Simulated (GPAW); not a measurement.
# Angle-resolved view of the (100) face of fcc Ca (6-atom slab), part 2 of 2

Wanted: the bands by layer, the work function or ionisation potential, and valence spectra of the (100) face of fcc Ca (6-atom slab).

GPAW 26.7.0; DFT, PBEsol, PAW datasets of GPAW, plane waves, scalar-relativistic.

So far, work function, upper face (eV): step 2 (relaxing the atoms) 2.79.

## 3. Layer-resolved bands, DOS and potential

The main run: bands along the zone's path, each state's share in the top and middle regions, the DOS and the planar potential.

Input file run.py:

```python
import json
import numpy as np
from ase import Atoms
from ase.parallel import paropen
from gpaw import GPAW, PW, FermiDirac, Mixer, MixerDif, setup_paths

setup_paths.insert(0, '.')
atoms = Atoms(['Ca', 'Ca', 'Ca', 'Ca', 'Ca', 'Ca'],
              cell=[[3.951596, 0.0, 0.0], [-3.951596, 3.951596, 0.0], [0.0, 0.0, 29.971]],
              scaled_positions=[[1.0, 1.0, 0.722107], [1.0, 0.5, 0.635299], [1.0, 1.0, 0.546615], [1.0, 0.5, 0.453385], [1.0, 1.0, 0.364735], [1.0, 0.5, 0.277898]],
              pbc=(True, True, True))
params = dict(mode=PW(420),
              xc='PBEsol',
              kpts={'size': (14, 14, 1), 'gamma': True},
              occupations=FermiDirac(0.05),
              nbands=-15,
              maxiter=200,
              txt='gs.txt',
              mixer=Mixer(0.05, 8, 80))
atoms.calc = calc = GPAW(**params)
atoms.get_potential_energy()
ef = calc.get_fermi_level()
nk, ns = len(calc.get_ibz_k_points()), calc.get_number_of_spins()
out = dict(free=atoms.get_potential_energy(force_consistent=True), ef=ef, nel=calc.get_number_of_electrons(), cell=atoms.cell[:], frac=atoms.get_scaled_positions(wrap=False),
           eig=[[calc.get_eigenvalues(k, s) for k in range(nk)] for s in range(ns)], forces=atoms.get_forces(apply_constraint=False))
out['v'] = calc.get_electrostatic_potential().mean(axis=(0, 1))
out['site_potential'] = calc.get_atomic_electrostatic_potentials()
dos = calc.dos(shift_fermi_level=False)
e = ef + np.arange(-30, 12, 0.05)
out['e'], out['dos'] = e - ef, dos.raw_dos(e, width=0.15)
kpts = [[0.5, 0.0, 0.0], [0.458333, 0.0, 0.0], [0.416667, 0.0, 0.0], [0.375, 0.0, 0.0], ..., [0.027778, 0.027778, 0.0]]  # list cut here
bands = calc.fixed_density(kpts=kpts, symmetry='off', txt='bands.txt', convergence={'bands': -3})
out['band_e'] = [[bands.get_eigenvalues(k, s) for k in range(len(kpts))] for s in range(ns)]
bands.write('bands.gpw', mode='all')
with paropen('out.json', 'w') as f:
    json.dump(out, f, default=lambda a: a.tolist())
```

Command:

```bash
$ gpaw-setup -f PBEsol Ca > setup.log
$ OMP_NUM_THREADS=1 mpirun -n 4 gpaw python run.py > run.log
```

Numbers of over 12 decimals in the logs are rounded to 6 here.

What it wrote:

```text
__  _  _
 | _ |_)|_||  |
 |__||  | ||/\| - 26.7.0

units:  Angstrom and eV
cores:  4
OpenMP: True

Versions:

Paths:

Git-hashes:

OMP_NUM_THREADS: 1

Environment variables:
  GPAW_CPUPY:          False
  GPAW_DEBUG:          False
  GPAW_MPI_BACKEND:    cgpaw
  GPAW_MPI_OPTIONS:    None
  GPAW_NO_C_EXTENSION: False
  GPAW_NO_GPU_MPI:     False
  GPAW_TRACE:          False
  GPAW_USE_GPUS:       False

Input parameters:
  mode=PW(ecut=420.0),
  kpts=MonkhorstPack(size=(14, 14, 1), gamma=True),
  maxiter=200,
  mixer=Pulay(name='pulay', nmaxold=8, beta=0.05, weight=80, sigma=0.015, g_ss=None),
  nbands=-15,
  occupations=Occupations(name='fermi-dirac', width=0.05, fixmagmom=False),
  xc=XC(name='PBEsol')

Diagonalizing LCAO Hamiltonian
Converting LCAO to pw mode

         Ca

            Ca

         Ca

            Ca

         Ca

            Ca

Atoms  # Å, Bohr magnetons
|   | symbol |        x |        y |         z |    initial magnetic moments |
|---|--------|----------|----------|-----------|-----------------------------|
| 0 |     Ca | 0.000000 | 3.951596 | 21.642269 | ( 0.0000,  0.0000,  0.0000) |
| 1 |     Ca | 1.975798 | 1.975798 | 19.040546 | ( 0.0000,  0.0000,  0.0000) |
| 2 |     Ca | 0.000000 | 3.951596 | 16.382598 | ( 0.0000,  0.0000,  0.0000) |
| 3 |     Ca | 1.975798 | 1.975798 | 13.588402 | ( 0.0000,  0.0000,  0.0000) |
| 4 |     Ca | 0.000000 | 3.951596 | 10.931473 | ( 0.0000,  0.0000,  0.0000) |
| 5 |     Ca | 1.975798 | 1.975798 |  8.328881 | ( 0.0000,  0.0000,  0.0000) |

Unit cell  # Å
| periodic |         x |        y |         z |   lengths |     angles |
|----------|-----------|----------|-----------|-----------|------------|
|      yes |  3.951596 | 0.000000 |  0.000000 |  3.951596 |  90.000000 |
|      yes | -3.951596 | 3.951596 |  0.000000 |  5.588401 |  90.000000 |
|      yes |  0.000000 | 0.000000 | 29.971000 | 29.971000 | 135.000000 |

Number of symmetries: 4
Symmetry operations  # r_c * U_cc + t_c -> r_c
|   | kind |            matrix            |
|---|------|------------------------------|
| 0 |  σ   |  1, 1, 0,  0,-1, 0,  0, 0, 1 |
| 1 |  E   |  1, 0, 0,  0, 1, 0,  0, 0, 1 |
| 2 |  C2  | -1, 0, 0,  0,-1, 0,  0, 0, 1 |
| 3 |  σ   | -1,-1, 0,  0, 1, 0,  0, 0, 1 |

BZ-sampling:
  Number of BZ points: 196
  Number of IBZ points: 57

  Monkhorst-Pack size: [14, 14, 1]
  Monkhorst-Pack shift: [0.035714, 0.035714, 0.0]

K-points  # in reciprocal-cell coordinates
|     |                                coordinates |     weight |
|-----|--------------------------------------------|------------|
|   0 | (  0.00000000,   0.00000000,   0.00000000) | 0.00510204 |
|   1 | (  0.07142857,  -0.14285714,   0.00000000) | 0.01020408 |
|   2 | (  0.07142857,  -0.07142857,   0.00000000) | 0.02040816 |
|   3 | (  0.07142857,   0.00000000,   0.00000000) | 0.01020408 |
|   4 | (  0.14285714,  -0.28571429,   0.00000000) | 0.01020408 |
|   5 | (  0.14285714,  -0.21428571,   0.00000000) | 0.02040816 |
|   6 | (  0.14285714,  -0.14285714,   0.00000000) | 0.02040816 |
|   7 | (  0.14285714,  -0.07142857,   0.00000000) | 0.02040816 |
|   8 | (  0.14285714,   0.00000000,   0.00000000) | 0.01020408 |
|   9 | (  0.21428571,  -0.42857143,   0.00000000) | 0.01020408 |
| ... |                                            |            |
|  56 | (  0.50000000,   0.50000000,   0.00000000) | 0.01020408 |

Plane wave coefficients: 9211
Cutoff: 420.0 eV

Spin-components: 1 (collinear spins)
Bands:           45
Projectors:      30
Spin-degeneracy: 2
Datatype:        complex128

  Storage: CPU
  Wave functions: 376_459_920 bytes (94_114_980 per core)
  Projectors: 167_315_520 bytes (41_828_880 per core)

Parallelization:
  kpt:    4
  domain: 1
  band:   1

Density:
  Valence electrons: 60.0
  Components: 1
  Grid points: [ 27  27 144]
  Charge: 0.0  # |e|

Potential:
  Grid points: [ 27  27 144]

species:
  Ca:
    name:    Calcium
    Z:       20.0
    valence: 10
    core:    10
    charge:  0.0  # [|e|]
    compensation charges:
      type: gauss
      rc: 0.37  # [Å]
      lmax: 2
    cutoffs:
      filter: 2.10  # [Å]
      core: 1.17  # [Å]
    projectors
    | kind |    occ | energy [eV] | rcut [Å] |
    |------|--------|-------------|----------|
    |   3s |  2.000 |     -46.952 |    1.175 |
    |   4s |  2.000 |      -3.764 |    1.175 |
    |   3p |  6.000 |     -27.950 |    1.154 |
    |    p |        |      -0.738 |    1.154 |
    |    d |        |       0.000 |    0.937 |

    Using partial waves for Ca as LCAO basis

Reference energy: -110925.315476  # eV

eigensolver:
  PPCG
  Converge bands: occupied
  niter=2

density mixing:
  Pulay-Mixer
  Linear mixing parameters: 0.05
  Old densities: 8
  Fourier metric: weight=80, sigma=0.015

occupation numbers:
  Fermi-Dirac:
    width: 0.0500  # eV

poisson solver:
  ecut: 3360.0  # eV

xc functional:
  name: PBEsol with 2 nearest neighbor stencil

Initialization done in: 3.402 s

convergence criteria:
- Maximum [total energy] change in last 3 cyles: 0.0005 eV / valence electron
- Maximum integral of absolute [dens]ity change: 0.0001 electrons / valence electron
- Maximum integral of absolute [eigenst]ate change: 4e-08 eV^2 / valence electron
maximum number of iterations: 200

SCF iterations
|iter     |     time |      energy | eigst |  dens |
|---------|----------|-------------|-------|-------|
|iter:   1|       0s |   -8.885708 | +0.72 |       |
|iter:   2|      17s |  -11.651573 | -0.42 | -1.52 |
|iter:   3|      33s |  -12.447693 | -1.08 | -1.52 |
|iter:   4|      50s |  -12.667409 | -1.63 | -1.48 |
|iter:   5|      67s |  -12.755015 | -2.18 | -1.47 |
|iter:   6|      84s |  -12.864375 | -2.68 | -1.47 |
|iter:   7|     101s |  -12.735693 | -2.91 | -1.45 |
|iter:   8|     118s |  -14.077790 | -2.33 | -1.47 |
|iter:   9|     135s |  -12.310224 | -1.88 | -1.21 |
|iter:  10|     151s |  -12.454226 | -2.97 | -1.74 |
|iter:  11|     168s |  -12.315356 | -2.75 | -1.62 |
|iter:  12|     185s |  -12.321345 | -3.18 | -1.81 |
|iter:  13|     202s |  -12.337158c| -3.32 | -1.99 |
|iter:  14|     218s |  -12.340724c| -4.02 | -2.06 |
|iter:  15|     236s |  -12.344928c| -3.99 | -2.05 |
|iter:  16|     252s |  -12.338875c| -4.50 | -2.12 |
|iter:  17|     269s |  -12.326045c| -4.03 | -2.22 |
|iter:  18|     286s |  -12.326081c| -4.65 | -2.60 |
|iter:  19|     303s |  -12.326200c| -5.10 | -2.76 |
|iter:  20|     319s |  -12.326251c| -5.54 | -2.93 |
|iter:  21|     337s |  -12.326350c| -5.47 | -3.04 |
|iter:  22|     353s |  -12.326289c| -5.99 | -3.23 |
|iter:  23|     370s |  -12.326302c| -7.00 | -3.33 |
|iter:  24|     387s |  -12.326302c| -7.52c| -3.40 |
|iter:  25|     404s |  -12.326312c| -6.81 | -3.41 |
|iter:  26|     421s |  -12.326312c| -7.10 | -3.71 |
|iter:  27|     428s |  -12.326312c| -7.48c| -4.14c|

Converged in 27 steps
SCF loop duration: 444.598 s (16.467 s/step)
Energy contributions relative to reference atoms: (reference = -110925.315476)

Energy contributions:
  Kinetic:          -1.786839
  Coulomb:          14.279361
  Zero:             -2.994390
  External:          0.000000
  Xc:              -21.790121
  Entropy:          -0.068647
  Spinorbit:         0.000000
  ----------------------------
  Free energy:     -12.360635
  Extrapolated:    -12.326312

dipole moment: (-39.302135, -39.302006, 0.000114)  # |e|*Ang

Fermi level: 0.571
Eigenvalues  # (at kpt = [0.000, 0.000, 0.000])
| band index |      eig [eV] | occ [0-2] |
|------------|---------------|-----------|
|          0 |       -41.846 |     2.000 |
|        ... |               |           |
|         22 |       -22.199 |     2.000 |
|         23 |       -22.199 |     2.000 |
|         24 |        -3.353 |     2.000 |
|         25 |        -3.027 |     2.000 |
|         26 |        -2.423 |     2.000 |
|         27 |        -1.674 |     2.000 |
|         28 |        -0.829 |     2.000 |
|         29 |        -0.135 |     2.000 |
|         30 |         1.097 |     0.000 |
|         31 |         1.107 |     0.000 |
|         32 |         1.125 |     0.000 |
|         33 |         1.209 |     0.000 |
|         34 |         1.538 |     0.000 |
|         35 |         1.931 |     0.000 |
|         36 |         1.957 |     0.000 |
|         37 |         2.476 |     0.000 |
|        ... |               |           |
|         44 |         3.004 |     0.000 |

No gap
No difference between direct/indirect transitions

Forces  # eV/Ang
|       x |        y |        z |
|---------|----------|----------|
| 0.00000 |  0.00000 | -0.01342 |  # Ca   0
| 0.00000 |  0.00000 |  0.00558 |  # Ca   1
| 0.00000 |  0.00000 | -0.11469 |  # Ca   2
| 0.00000 | -0.00000 |  0.11485 |  # Ca   3
| 0.00000 | -0.00000 | -0.00535 |  # Ca   4
| 0.00000 |  0.00000 |  0.01288 |  # Ca   5

Force computation time: 0.859  # s

timing:  # [seconds]
  Total:  1728.413  # ━━━━━━━━━━━━━━━━━━━━━━━━━━━━━━━━━━━━━━━━━━━━━━━━━━━━━━━
  Init:      2.981  #
  SCF:     444.598  # ━━━━━━━━━━━━━━
  Forces:    0.859  #

Max RSS: 539.645  # MiB
```

Wall time 29 min (4 MPI ranks of Arm Neoverse V1, shared host); 1.9 h of CPU time.

This step gave:

* free energy: -12.36 eV
* Fermi energy: 0.5708 eV
* work function, upper face: 2.794 eV
* work function, lower face: 2.794 eV
* DOS at the Fermi level: 8.196 states/eV/cell

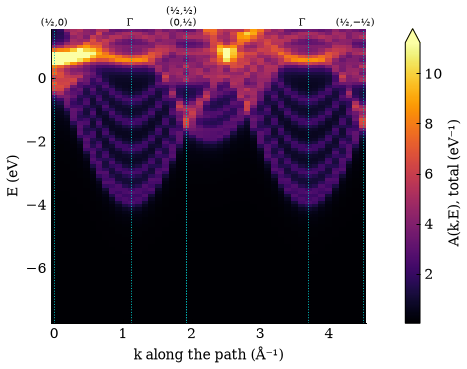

A(k,E), total over k along the path and E. Zero: Fermi level.

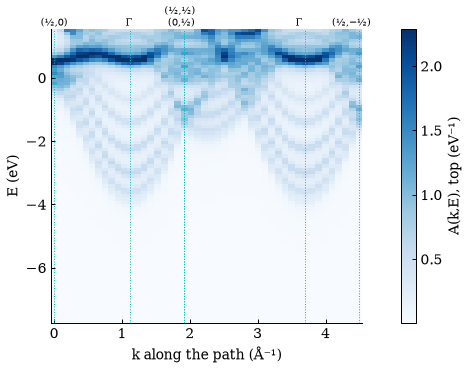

A(k,E), top over k along the path and E. Zero: Fermi level.

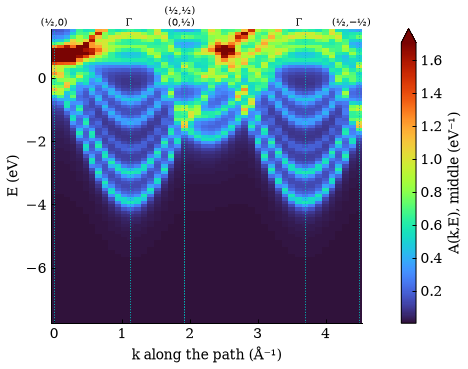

A(k,E), middle over k along the path and E. Zero: Fermi level.

Peaks of A(k,E) at the labelled points: for each region the eleven nearest the zero at most, each over 6 % of that point's highest, and the highest may be left out; weight and spread sum the levels within three half widths or 0.3 eV, so near peaks share levels. Peaks of the spectral function, the first 40 of 88 rows:

```csv
point,weight on,E (eV),A (1/eV),weight near the peak,rms spread of levels (eV)
"(½,0)",total,-0.36,6.468,4,0.115
"(½,0)",total,-0.16,7.111,6,0.221
"(½,0)",total,0.16,7.541,8,0.283
"(½,0)",total,0.58,16.33,12,0.203
"(½,0)",top,-0.16,1.279,1.035,0.202
"(½,0)",top,0.16,1.527,1.967,0.275
"(½,0)",top,0.52,2.564,1.61,0.174
"(½,0)",middle,-0.38,1.129,0.499,0.065
"(½,0)",middle,0.16,1.235,0.466,0.115
"(½,0)",middle,0.74,3.165,1.947,0.089
Γ,total,-3.92,2.603,2,0.163
Γ,total,-3.6,2.685,2,0.163
Γ,total,-3,2.439,1,0
Γ,total,-2.24,2.377,1,0
Γ,total,-1.4,2.407,1,0
Γ,total,-0.7,2.438,1,0
Γ,total,0.56,8.426,5,0.166
Γ,total,0.96,3.928,7,0.358
Γ,total,1.38,5.223,3,0.191
Γ,top,-3.6,0.484,0.267,0.145
Γ,top,-3,0.599,0.254,0
Γ,top,-2.24,0.57,0.243,0
Γ,top,-1.4,0.486,0.202,0
Γ,top,-0.7,0.334,0.122,0
Γ,top,0.56,2.57,1.481,0.153
Γ,top,1.38,0.771,0.497,0.205
Γ,middle,-3.92,0.584,0.28,0.079
Γ,middle,-3,0.593,0.265,0
Γ,middle,-2.24,0.207,0.075,0
Γ,middle,-1.4,0.387,0.163,0
Γ,middle,-0.7,0.455,0.195,0
Γ,middle,0.56,0.59,0.505,0.211
Γ,middle,0.98,0.786,0.898,0.328
Γ,middle,1.36,1.038,0.692,0.197
"(0,½)",total,-1.32,6.667,6,0.222
"(0,½)",total,-0.98,5.517,4,0.168
"(0,½)",total,-0.04,5.195,4,0.203
"(0,½)",total,0.36,5.49,6,0.344
"(0,½)",total,0.8,5.367,4,0.219
"(0,½)",total,1.32,5.257,2,0
```

The planar mean, electrostatic potential oscillates, so the rows of the table below give means over windows of 2.65 Å about each position, cut where the curve ends. Its maxima inside the range that stand out by 2 % of the span (Å: eV): 9.7: 0.370, 12.3: 0.455, 15.0: 0.833, 17.7: 0.457, 20.3: 0.367. Its minima: 8.3: -9.82, 10.9: -9.40, 13.6: -9.45, 16.3: -9.45, 19.0: -9.40, 21.6: -9.82.

From the Fermi level. Planar mean, electrostatic potential against z; means over each step:

```csv
z (Å),"planar mean, electrostatic potential (eV)"
1.32,2.79
3.97,2.78
6.62,0.809
9.27,-3.60
11.92,-3.33
14.57,-2.94
17.22,-3.36
19.87,-3.46
22.52,-2.52
25.17,2.71
27.82,2.79
```

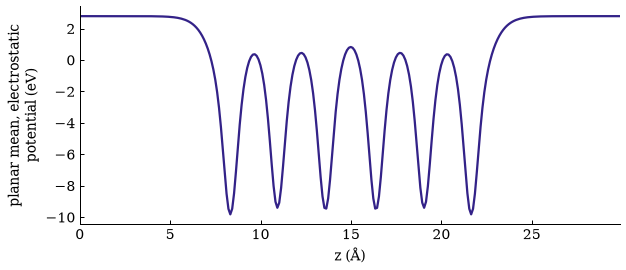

Planar mean, electrostatic potential against z.

The DOS has structure finer than the step of the table below, so its rows give means over 2 eV, whole bins alone (the curve runs from -24 to 1.4 eV). Peaks (eV: height): -23.5: 42.3, -22.9: 66.7, 0.8: 17.4.

The DOS by E, zero at the Fermi level; means over each step:

```csv
E (eV),DOS (states/eV/cell)
-22,9.56
-20,0
-18,0
-16,0
-14,0
-12,0
-10,0
-8,0
-6,0
-4,0.467
-2,2.75
0,8.89
```

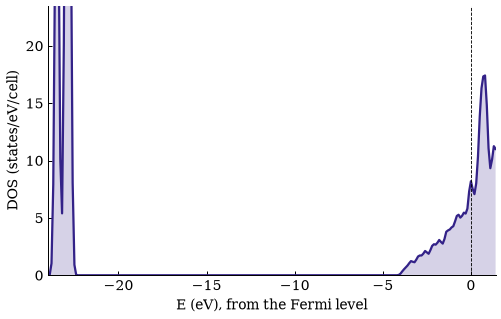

DOS against E. The peaks of deep states run off the scale.

Electrostatic potential energy averaged over the atom's compensation charge by atom:

```csv
atom,electrostatic potential energy averaged over the atom's compensation charge (eV)
Ca1,-89.6
Ca2,-88.9
Ca3,-89.0
Ca4,-89.0
Ca5,-88.9
Ca6,-89.6
```

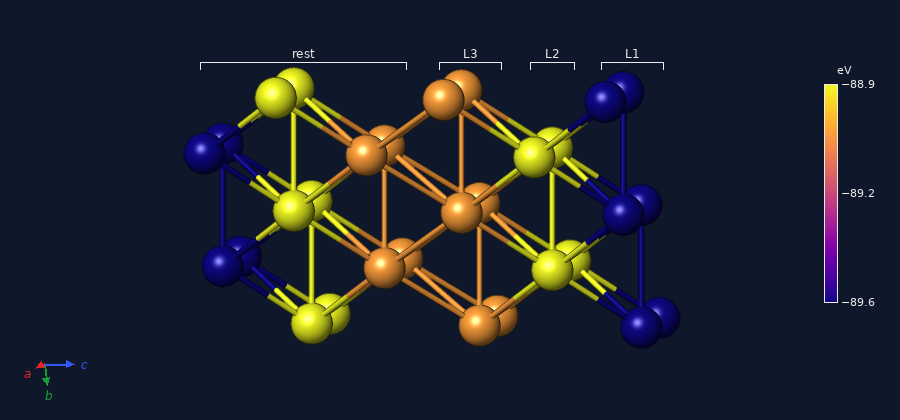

Atoms coloured by electrostatic potential energy averaged over the atom's compensation charge. 1×2×1 cells are drawn. Some periodic images of atoms are drawn too.

States with weight above 0.08 nearest the zero at (½,0) of the zone, within the window kept, -3.9 to 1.5 eV (levels that the program groups as degenerate share a row):

```csv
E (eV),"weight, total","weight, top","weight, middle"
-0.39,2.00,0.16,0.46
-0.16,2.00,0.41,0.04
0.15,2.00,0.47,0.41
0.51,4.00,1.09,0.01
0.62,2.00,0.00,0.80
0.67,2.00,0.03,0.13
0.80,2.00,0.02,1.00
```

States with weight above 0.08 nearest the zero at Γ of the zone, within the window kept, -3.9 to 1.5 eV (levels that the program groups as degenerate share a row):

```csv
E (eV),"weight, total","weight, top","weight, middle"
-2.25,1.00,0.24,0.07
-1.40,1.00,0.20,0.16
-0.71,1.00,0.12,0.20
0.53,1.00,0.41,0.02
0.54,1.00,0.15,0.16
0.55,1.00,0.41,0.02
0.64,1.00,0.28,0.02
0.97,1.00,0.23,0.28
1.36,1.00,0.09,0.26
1.39,1.00,0.17,0.16
```

States with weight above 0.08 nearest the zero at (0,½) of the zone, within the window kept, -3.9 to 1.5 eV (levels that the program groups as degenerate share a row):

```csv
E (eV),"weight, total","weight, top","weight, middle"
-1.50,2.00,0.14,0.48
-1.30,2.00,0.32,0.11
-0.97,2.00,0.47,0.40
-0.04,2.00,0.44,0.23
0.37,2.00,0.46,0.39
0.80,2.00,0.54,0.22
1.32,2.00,0.40,0.31
```

States with weight above 0.08 nearest the zero at (½,½) of the zone, within the window kept, -3.9 to 1.5 eV (levels that the program groups as degenerate share a row):

```csv
E (eV),"weight, total","weight, top","weight, middle"
-1.50,2.00,0.14,0.48
-1.30,2.00,0.32,0.11
-0.97,2.00,0.47,0.40
-0.04,2.00,0.44,0.23
0.37,2.00,0.46,0.39
0.80,2.00,0.54,0.22
1.32,2.00,0.40,0.31
```

The largest force component on a free atom is 0.013 eV/Å, so the atoms are at rest for these settings too.

## 4. What came out

```yaml
work_function: 2.79 eV
states_held_at_the_top: 0.53 eV at Γ (41 % on each face); 0.55 eV at Γ (41 % on each face)
```

What this shows: The Fermi level of the (100) face of fcc Ca (6-atom slab) lies 2.79 eV below the vacuum. 2 levels of weight over 0.3 between −3.0 and 1.6 eV at the labelled points keep to the outer layers (over 36 % in the top region, under 6 % in the middle), as surface states do (in so thin a slab a quantum-well level with a node in the middle can look the same); of these the nearest to the zero is at 0.53 eV (Γ), an empty state that only inverse or two-photon photoemission would see. Small or evenly spaced maxima in the DOS and spectra can be ripples of the k-mesh or the slab's few quantum-well levels. The slab's own atoms span 13.3 Å, so bulk bands appear as a few quantum-well levels, and states of the two faces can mix.

[Logs are printed without paths, hosts, clocks, repeated set-up lines and the standing remarks that a program may print on its own settings, such as how far it seeks lower states.]

[Hosts, paths, dates, database ids (printed as entryN), source tags and the programs' standing remarks are cut or masked in the printed files.]

[Maps of the electrostatic potential energy from the unnamed code leave out the sawtooth potential of an applied field or a dipole correction, so their vacuum need not be flat; work functions include it.]
